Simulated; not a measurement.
# Geometry relaxation of AlH₄Cl₃O₂

AlH₄Cl₃O₂, computed with RKS PBE0-D4/def2-SVP.

The input holds or restrains some coordinates. Forces given for the steps count only the free coordinates. Figures and captions count atoms from 1; the log counts them from 0 in places.

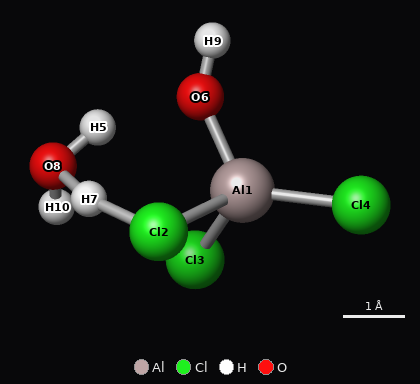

The starting structure (ball-and-stick view, seen on its broad side; atoms are numbered from 1 in the order of the input). Sticks mark near contacts. Bond lengths as drawn: Al–Cl 2.04 to 2.30 Å, Al–O 1.71 Å, Cl–H 1.56 Å and H–O 0.95 to 1.25 Å.

### Input
```yaml
crystal:
  periodic: [false, false, false]
  atoms:
    - {symbol: Al, position_ang: [0.313400, -1.213800, 0.286000]}
    - {symbol: Cl, position_ang: [-1.311500, -0.130300, 1.505200]}
    - {symbol: Cl, position_ang: [-0.651000, -1.340000, -1.575400]}
    - {symbol: Cl, position_ang: [0.881500, -2.933600, 1.230000]}
    - {symbol: H, position_ang: [0.187600, 1.295800, -0.483400]}
    - {symbol: O, position_ang: [1.366400, 0.121700, 0.131500]}
    - {symbol: H, position_ang: [-1.162400, 0.996400, 0.436500]}
    - {symbol: O, position_ang: [-0.743300, 1.635300, -0.553100]}
    - {symbol: H, position_ang: [2.244700, 0.418200, 0.328200]}
    - {symbol: H, position_ang: [-1.125500, 1.150500, -1.305500]}
basis:
  gaussian: {orbitals: def2-SVP}
hamiltonian: {xc: pbe0, dispersion: d4}
relax: {f_tol: 0.04, max_steps: 150, escape_saddle: false, constraints: [{distance: [0, 5]}, {distance: [4, 7]}, {distance: [1, 6]}, {distance: [0, 1]}, {distance: [4, 5]}, {distance: [6, 7]}]}
```

Command:
```bash
dft run in.yaml --threads 8 --pin off --events-out ev --progress --plain --max-ram 19148MiB
```

### Log
```
Functional definition: PBE0
  name "PBE0"
  cite "Adamo & Barone, J. Chem. Phys. 110, 6158 (1999) doi:10.1063/1.478522"
  cite "Perdew, Burke & Ernzerhof, Phys. Rev. Lett. 77, 3865 (1996) doi:10.1103/PhysRevLett.77.3865"
  parent pbe
  parameter a = 0.25
  parameter kappa = 0.804
  parameter beta = 0.06672455060314922
  exchange = (1 - a)*pbe_x(kappa = kappa, mu = beta*pi^2/3) + a*exact_x
  correlation = pbe_c(beta = beta)
1186 factors; integrals over basis functions are off by at most 4.1e-4 eV
mean field evaluation 1: about -48288.0633 eV, gradient 6.0e1 eV
mean field evaluation 2: about -48281.0312 eV, gradient 8.6e1 eV
mean field evaluation 4: about -48294.1198 eV, gradient 2.6e0 eV
mean field evaluation 8: about -48294.1364 eV, gradient 4.4e-2 eV
mean field -48294.13637791 eV, -1774.7767769467 hartree, gradient 6.9e-5 eV, S^2 0.000000; 0 other end points of the search recorded, 0 dependent functions left out
the calculation of the forces begins
reference -48294.13640511 eV, -1774.7767779462 hartree; 42, 42 occupied and 78, 78 virtual orbitals, 1186 factors
relax step   1: F+E_penalty+E_count = -48294.40932438 eV  Δ(F+E_penalty+E_count) = +0.000e0 eV  max|allowed force component| = 9.051e-1 eV/Å  Δτ_max = 0.0000 Å  (23 SCF iters, accepted)
  distance Al 0 - O 5 held at 1.707700 Å   reaction = -9.7968e-2 eV/Å
  distance H 4 - O 7 held at 0.993324 Å   reaction = -2.0519e-1 eV/Å
  distance Cl 1 - H 6 held at 1.560065 Å   reaction = -1.4024e-1 eV/Å
  distance Al 0 - Cl 1 held at 2.302329 Å   reaction = +1.1672e-1 eV/Å
  distance H 4 - O 5 held at 1.773748 Å   reaction = +6.0910e-1 eV/Å
  distance H 6 - O 7 held at 1.250258 Å   reaction = +8.7055e-1 eV/Å
these checks for a lower state are left out or cut short: starts, cluster_reference, orbital_swaps, neighbouring_geometries, increment
1186 factors; integrals over basis functions are off by at most 4.4e-4 eV
mean field evaluation 16: about -48294.2199 eV, gradient 1.5e-1 eV
mean field -48294.22400573 eV, -1774.7799972098 hartree, gradient 2.0e-5 eV, S^2 0.000000; 0 other end points of the search recorded, 0 dependent functions left out
the calculation of the forces begins
reference -48294.22403297 eV, -1774.7799982109 hartree; 42, 42 occupied and 78, 78 virtual orbitals, 1186 factors
relax step   2: F+E_penalty+E_count = -48294.49446051 eV  Δ(F+E_penalty+E_count) = -8.514e-2 eV  max|allowed force component| = 3.264e-1 eV/Å  Δτ_max = 0.1410 Å  (26 SCF iters, accepted)
  distance Al 0 - O 5 held at 1.707700 Å   reaction = -8.0748e-1 eV/Å
  distance H 4 - O 7 held at 0.993324 Å   reaction = -2.6984e-1 eV/Å
  distance Cl 1 - H 6 held at 1.560065 Å   reaction = -1.1107e-1 eV/Å
  distance Al 0 - Cl 1 held at 2.302329 Å   reaction = -7.1142e-2 eV/Å
  distance H 4 - O 5 held at 1.773748 Å   reaction = +3.7792e-1 eV/Å
  distance H 6 - O 7 held at 1.250258 Å   reaction = +8.4505e-1 eV/Å
these checks for a lower state are left out or cut short: starts, cluster_reference, orbital_swaps, neighbouring_geometries, increment
1186 factors; integrals over basis functions are off by at most 4.8e-4 eV
mean field -48294.23999889 eV, -1774.7805849476 hartree, gradient 2.2e-5 eV, S^2 0.000000; 0 other end points of the search recorded, 0 dependent functions left out
the calculation of the forces begins
reference -48294.24002611 eV, -1774.7805859478 hartree; 42, 42 occupied and 78, 78 virtual orbitals, 1186 factors
relax step   3: F+E_penalty+E_count = -48294.51032462 eV  Δ(F+E_penalty+E_count) = -1.586e-2 eV  max|allowed force component| = 2.596e-1 eV/Å  Δτ_max = 0.0303 Å  (26 SCF iters, accepted)
  distance Al 0 - O 5 held at 1.707700 Å   reaction = -7.9382e-1 eV/Å
  distance H 4 - O 7 held at 0.993324 Å   reaction = -2.1657e-1 eV/Å
  distance Cl 1 - H 6 held at 1.560065 Å   reaction = -1.2697e-1 eV/Å
  distance Al 0 - Cl 1 held at 2.302329 Å   reaction = -7.3951e-2 eV/Å
  distance H 4 - O 5 held at 1.773748 Å   reaction = +3.9507e-1 eV/Å
  distance H 6 - O 7 held at 1.250258 Å   reaction = +8.6179e-1 eV/Å
these checks for a lower state are left out or cut short: starts, cluster_reference, orbital_swaps, neighbouring_geometries, increment
1186 factors; integrals over basis functions are off by at most 5.6e-4 eV
mean field evaluation 32: about -48294.2595 eV, gradient 3.0e-5 eV
mean field -48294.25945105 eV, -1774.7812998013 hartree, gradient 2.4e-5 eV, S^2 0.000000; 0 other end points of the search recorded, 0 dependent functions left out
the calculation of the forces begins
reference -48294.25947820 eV, -1774.7813007989 hartree; 42, 42 occupied and 78, 78 virtual orbitals, 1186 factors
relax step   4: F+E_penalty+E_count = -48294.52985050 eV  Δ(F+E_penalty+E_count) = -1.953e-2 eV  max|allowed force component| = 1.820e-1 eV/Å  Δτ_max = 0.0633 Å  (25 SCF iters, accepted)
  distance Al 0 - O 5 held at 1.707700 Å   reaction = -9.1505e-1 eV/Å
  distance H 4 - O 7 held at 0.993324 Å   reaction = -1.6481e-1 eV/Å
  distance Cl 1 - H 6 held at 1.560065 Å   reaction = -1.6437e-1 eV/Å
  distance Al 0 - Cl 1 held at 2.302329 Å   reaction = -5.9898e-2 eV/Å
  distance H 4 - O 5 held at 1.773748 Å   reaction = +2.8634e-1 eV/Å
  distance H 6 - O 7 held at 1.250258 Å   reaction = +8.8133e-1 eV/Å
these checks for a lower state are left out or cut short: starts, cluster_reference, orbital_swaps, neighbouring_geometries, increment
1186 factors; integrals over basis functions are off by at most 5.4e-4 eV
mean field -48294.27172098 eV, -1774.7817507128 hartree, gradient 1.9e-5 eV, S^2 0.000000; 0 other end points of the search recorded, 0 dependent functions left out
the calculation of the forces begins
reference -48294.27174811 eV, -1774.7817517099 hartree; 42, 42 occupied and 78, 78 virtual orbitals, 1186 factors
relax step   5: F+E_penalty+E_count = -48294.54299333 eV  Δ(F+E_penalty+E_count) = -1.314e-2 eV  max|allowed force component| = 1.975e-1 eV/Å  Δτ_max = 0.1741 Å  (26 SCF iters, accepted)
  distance Al 0 - O 5 held at 1.707700 Å   reaction = -8.9710e-1 eV/Å
  distance H 4 - O 7 held at 0.993324 Å   reaction = -1.7547e-1 eV/Å
  distance Cl 1 - H 6 held at 1.560065 Å   reaction = -1.8545e-1 eV/Å
  distance Al 0 - Cl 1 held at 2.302329 Å   reaction = -2.7292e-2 eV/Å
  distance H 4 - O 5 held at 1.773748 Å   reaction = +2.6284e-1 eV/Å
  distance H 6 - O 7 held at 1.250258 Å   reaction = +8.6399e-1 eV/Å
these checks for a lower state are left out or cut short: starts, cluster_reference, orbital_swaps, neighbouring_geometries, increment
1186 factors; integrals over basis functions are off by at most 5.3e-4 eV
mean field -48294.27400044 eV, -1774.7818344814 hartree, gradient 2.1e-5 eV, S^2 0.000000; 0 other end points of the search recorded, 0 dependent functions left out
the calculation of the forces begins
reference -48294.27402759 eV, -1774.7818354794 hartree; 42, 42 occupied and 78, 78 virtual orbitals, 1186 factors
relax step   6: F+E_penalty+E_count = -48294.54477452 eV  Δ(F+E_penalty+E_count) = -1.781e-3 eV  max|allowed force component| = 2.213e-2 eV/Å  Δτ_max = 0.0326 Å  (25 SCF iters, accepted)
  distance Al 0 - O 5 held at 1.707700 Å   reaction = -9.5659e-1 eV/Å
  distance H 4 - O 7 held at 0.993324 Å   reaction = -2.0822e-1 eV/Å
  distance Cl 1 - H 6 held at 1.560065 Å   reaction = -1.6852e-1 eV/Å
  distance Al 0 - Cl 1 held at 2.302329 Å   reaction = -4.4983e-2 eV/Å
  distance H 4 - O 5 held at 1.773748 Å   reaction = +2.1843e-1 eV/Å
  distance H 6 - O 7 held at 1.250258 Å   reaction = +8.6626e-1 eV/Å
1186 factors; integrals over basis functions are off by at most 5.3e-4 eV
mean field evaluation 64: about -48294.2740 eV, gradient 7.6e-5 eV
```

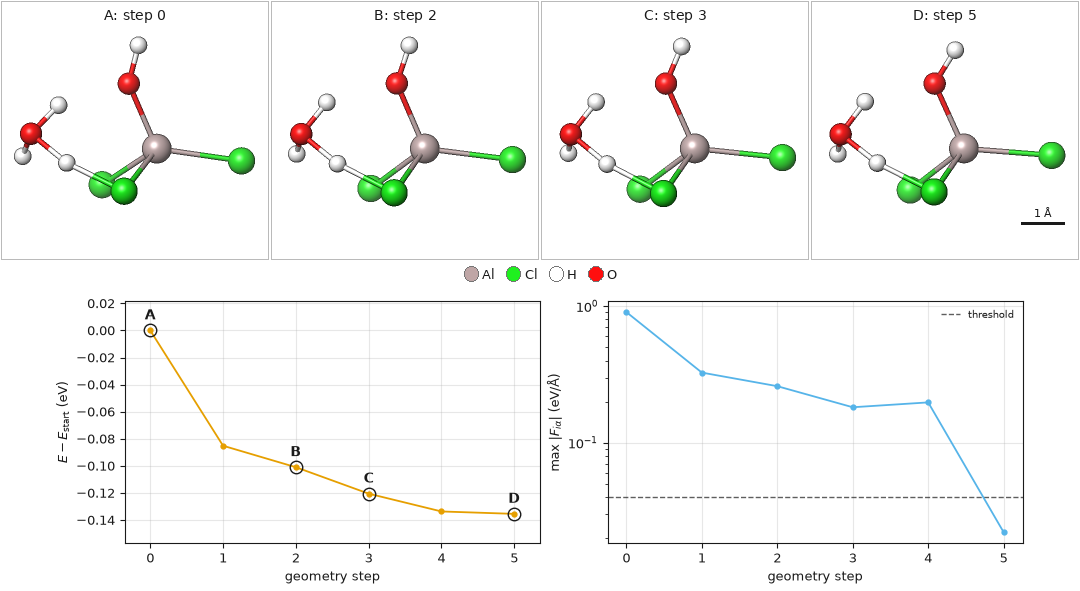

Frames of the restrained relaxation (ball-and-stick view, seen at a tilt) above the curves, on which the letters mark them (the first geometry is step 0 here and step 1 in the log).

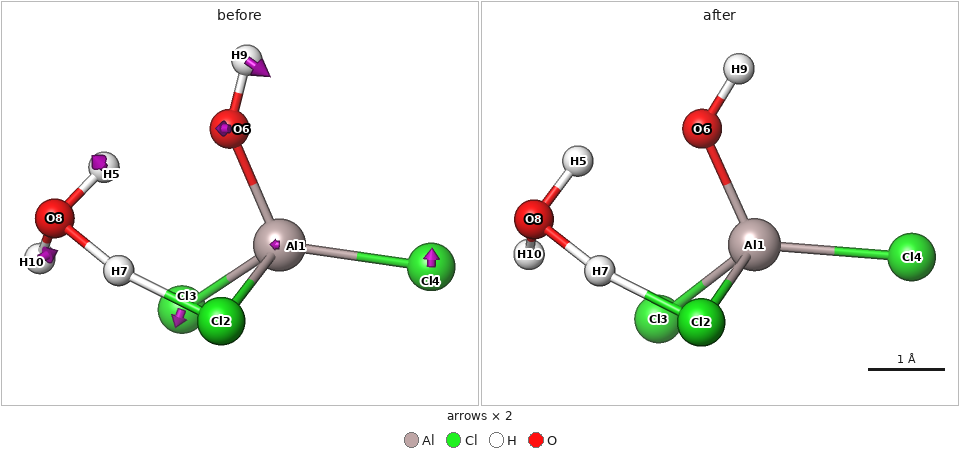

Before (left) and after (right) the restrained relaxation, at one scale (ball-and-stick view, seen at a tilt). The pink arrows give the displacements, magnified 2 times. The energy falls by 0.135 eV in 5 geometry steps. Largest force component: 0.91 eV/Å at the start, 0.022 eV/Å at the end. The atom that moves furthest after the best rigid fit is H9 (0.20 Å). By element the largest moves are H 0.20 Å, Cl 0.13 Å, O 0.12 Å, Al 0.07 Å. Among the contacts that change: Al1–Cl4 2.042 → 2.100 Å, Al1–Cl3 2.100 → 2.150 Å, O6–H9 0.948 → 0.960 Å, O8–H10 0.973 → 0.980 Å. Among the angles that change: Al1–O6–H9 142.9° → 125.1°, Al1–Cl2–H7 84.8° → 81.7°, Cl2–H7–O8 160.6° → 163.5°. (Atoms are counted from 1 in the order of the input.)

```
mean field -48294.27400044 eV, -1774.7818344814 hartree, gradient 2.1e-5 eV, S^2 0.000000; 1 other end points of the search recorded, 0 dependent functions left out
the calculation of the forces begins
reference -48294.27402759 eV, -1774.7818354794 hartree; 42, 42 occupied and 78, 78 virtual orbitals, 1186 factors
Total energy: -48294.54480168 eV, -1774.7917862435 hartree
Atom 0 at     0.291728    -1.163682     0.244343 Å, force    -0.539838    -0.756551     0.094707 eV/Å
Atom 1 at    -1.329519    -0.133153     1.513315 Å, force    -0.049459    -0.109782     0.132703 eV/Å
Atom 2 at    -0.777330    -1.368191    -1.609309 Å, force    -0.004066    -0.007557     0.013330 eV/Å
Atom 3 at     0.996419    -2.872945     1.240446 Å, force    -0.011475     0.001749    -0.001103 eV/Å
Atom 4 at     0.207906     1.441638    -0.448034 Å, force     0.347520    -0.196837     0.079770 eV/Å
Atom 5 at     1.343220     0.164183     0.026679 Å, force     0.461919     0.914609    -0.168747 eV/Å
Atom 6 at    -1.156443     0.974613     0.428555 Å, force     0.292537     0.576914    -0.799872 eV/Å
Atom 7 at    -0.759879     1.639028    -0.553502 Å, force    -0.474180    -0.424798     0.655996 eV/Å
Atom 8 at     2.196765     0.267463     0.453045 Å, force    -0.022133    -0.007019    -0.013088 eV/Å
Atom 9 at    -1.012967     1.051246    -1.295538 Å, force    -0.000825     0.009273     0.006304 eV/Å
Dipole moment:     0.155157     0.812209    -0.061126 e Å
```

### Trajectory as extended XYZ (Å, eV, eV/Å), 6 frames, from step=1 to step=6
```
10
Properties=species:S:1:pos:R:3:forces:R:3 step=1 energy=-48294.40932
Al    0.3134   -1.2138    0.2860   -0.2003   0.5019   0.1475
Cl   -1.3115   -0.1303    1.5052   -0.1903  -0.0735   0.2340
Cl   -0.6510   -1.3400   -1.5754   -0.4419  -0.1927  -0.7282
Cl    0.8815   -2.9336    1.2300    0.3073  -0.9051   0.5299
H     0.1876    1.2958   -0.4834    0.5347  -0.1917   0.0399
O     1.3664    0.1217    0.1315   -0.2796   0.8730  -0.4366
H    -1.1624    0.9964    0.4365    0.3471   0.4003  -0.7844
O    -0.7433    1.6353   -0.5531   -0.5997  -0.1675   0.8367
H     2.2447    0.4182    0.3282    0.4125  -0.1160   0.2107
H    -1.1255    1.1505   -1.3055    0.1103  -0.1287  -0.0496
10
Properties=species:S:1:pos:R:3:forces:R:3 step=2 energy=-48294.49446
Al    0.2874   -1.1723    0.2592   -0.1957  -0.6850   0.2420
Cl   -1.3370   -0.1445    1.5263   -0.0373  -0.0808   0.0259
Cl   -0.7227   -1.3844   -1.6210   -0.0589   0.0416  -0.0201
Cl    0.8834   -2.9275    1.2559    0.0162   0.0649  -0.0352
H     0.2161    1.4156   -0.4146    0.3345  -0.3410  -0.0378
O     1.3530    0.1515    0.0910    0.2444   1.0526  -0.2770
H    -1.1594    0.9569    0.4358    0.2726   0.5645  -0.7637
O    -0.7474    1.6229   -0.5388   -0.7178  -0.4233   0.4857
H     2.2467    0.4167    0.3106   -0.0852  -0.3264   0.0932
H    -1.0202    1.0654   -1.3043    0.2271   0.1329   0.2869
10
Properties=species:S:1:pos:R:3:forces:R:3 step=3 energy=-48294.51033
Al    0.2961   -1.1751    0.2657   -0.2883  -0.6862   0.1740
Cl   -1.3461   -0.1463    1.5090   -0.0405  -0.0874   0.0955
Cl   -0.7377   -1.3689   -1.6102    0.0056   0.0084   0.0110
Cl    0.9119   -2.9281    1.2572   -0.0097   0.0952  -0.0541
H     0.2101    1.4013   -0.4293    0.3786  -0.2510   0.0507
O     1.3553    0.1541    0.0993    0.1818   0.9950  -0.2996
H    -1.1680    0.9653    0.4290    0.3117   0.5493  -0.7625
O    -0.7495    1.6315   -0.5426   -0.6016  -0.3784   0.6130
H     2.2552    0.3902    0.3228   -0.0320  -0.2596   0.0911
H    -1.0274    1.0762   -1.3010    0.0943   0.0147   0.0808
10
Properties=species:S:1:pos:R:3:forces:R:3 step=4 energy=-48294.52985
Al    0.2963   -1.1682    0.2717   -0.4606  -0.7114   0.0518
Cl   -1.3663   -0.1479    1.4946   -0.0156  -0.1074   0.1577
Cl   -0.7643   -1.3530   -1.6010    0.0759  -0.0169   0.0666
Cl    0.9559   -2.9096    1.2528   -0.0272   0.0898  -0.0487
H     0.2052    1.4297   -0.4220    0.3664  -0.1729   0.1283
O     1.3430    0.1688    0.0896    0.4070   0.9713  -0.2045
H    -1.1791    0.9688    0.4214    0.3309   0.5733  -0.7882
O    -0.7581    1.6367   -0.5481   -0.4372  -0.3570   0.7380
H     2.2581    0.3277    0.3322   -0.1534  -0.1820   0.0287
H    -0.9907    1.0473   -1.2914   -0.0862  -0.0868  -0.1296
10
Properties=species:S:1:pos:R:3:forces:R:3 step=5 energy=-48294.54299
Al    0.2989   -1.1601    0.2421   -0.5868  -0.7552   0.1132
Cl   -1.3151   -0.1267    1.5179   -0.0597  -0.1125   0.1573
Cl   -0.7861   -1.3646   -1.5983   -0.0224  -0.0065  -0.0532
Cl    0.9886   -2.8819    1.2226    0.0180  -0.0043   0.0227
H     0.2083    1.4470   -0.4526    0.3314  -0.1789   0.0904
O     1.3461    0.1698    0.0166    0.3048   0.8484  -0.2473
H    -1.1529    0.9765    0.4269    0.3014   0.5836  -0.8044
O    -0.7610    1.6357   -0.5605   -0.4629  -0.4582   0.6363
H     2.1768    0.2762    0.4773    0.1975   0.0466   0.0802
H    -1.0036    1.0285   -1.2918   -0.0214   0.0369   0.0048
10
Properties=species:S:1:pos:R:3:forces:R:3 step=6 energy=-48294.54478
Al    0.2917   -1.1637    0.2443   -0.5398  -0.7566   0.0947
Cl   -1.3295   -0.1332    1.5133   -0.0495  -0.1098   0.1327
Cl   -0.7773   -1.3682   -1.6093   -0.0041  -0.0076   0.0133
Cl    0.9964   -2.8729    1.2404   -0.0115   0.0017  -0.0011
H     0.2079    1.4416   -0.4480    0.3475  -0.1968   0.0798
O     1.3432    0.1642    0.0267    0.4619   0.9146  -0.1687
H    -1.1564    0.9746    0.4286    0.2925   0.5769  -0.7999
O    -0.7599    1.6390   -0.5535   -0.4742  -0.4248   0.6560
H     2.1968    0.2675    0.4530   -0.0221  -0.0070  -0.0131
H    -1.0130    1.0512   -1.2955   -0.0008   0.0093   0.0063
```

### Results in brief

```json
{"quantity": "outcome", "value": "converged under the restraints of the input"}
{"quantity": "total energy", "value": "−48294.5448 eV"}
{"quantity": "mean-field energy", "value": "−48294.2740 eV"}
{"quantity": "dispersion energy", "value": "−0.2708 eV"}
{"quantity": "SCF solution under orbital rotations", "value": "stable"}
{"quantity": "largest force (length of the vector) at the end, held atoms and coordinates included", "value": "1.038 eV/Å"}
{"quantity": "dipole moment", "value": "3.98 D"}
{"quantity": "hardware", "value": "8 threads of Arm Neoverse V2, 23 GiB of memory available, shared host"}
{"quantity": "wall time", "value": "7.5 s (CPU time 48 s)"}
{"quantity": "peak memory", "value": "0.34 GiB"}
```
